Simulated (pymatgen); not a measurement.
# Diffraction lines of FeAs

FeAs is orthorhombic, space group Pnma (No. 62). This is a computed pattern, not a measured one: kinematic X-ray intensities for Co Kα₁ radiation (1.7890 Å) from 0° to 70°, with a B factor of 0.4 Å² and neutral spherical atoms. Lines under 0.5 % of the strongest are left out.

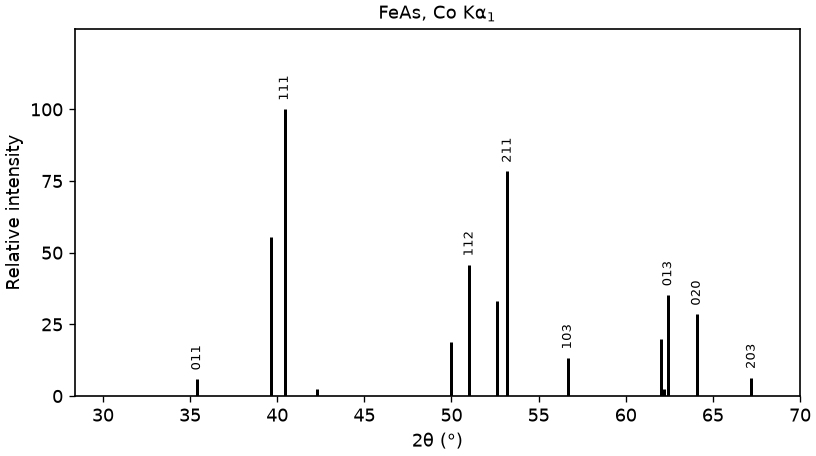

## Read from the plot

1. Where would the line at 52.59° stand with Mo Kα radiation (0.71073 Å)?
2. Which spacing of lattice planes gives the strongest line?

## Answers

1. The spacing stays at 2.019 Å, so sin θ = 0.71073 / (2 × 2.019) = 0.1760 and 2θ = 20.3°.
2. d = λ / (2 sin θ) = 1.7890 / (2 × sin 20.215°) = 2.589 Å; the planes are (111).

The run (pymatgen, X-ray powder pattern, FeAs) took 2.4 s on 1 thread of Arm Neoverse N1, shared host.
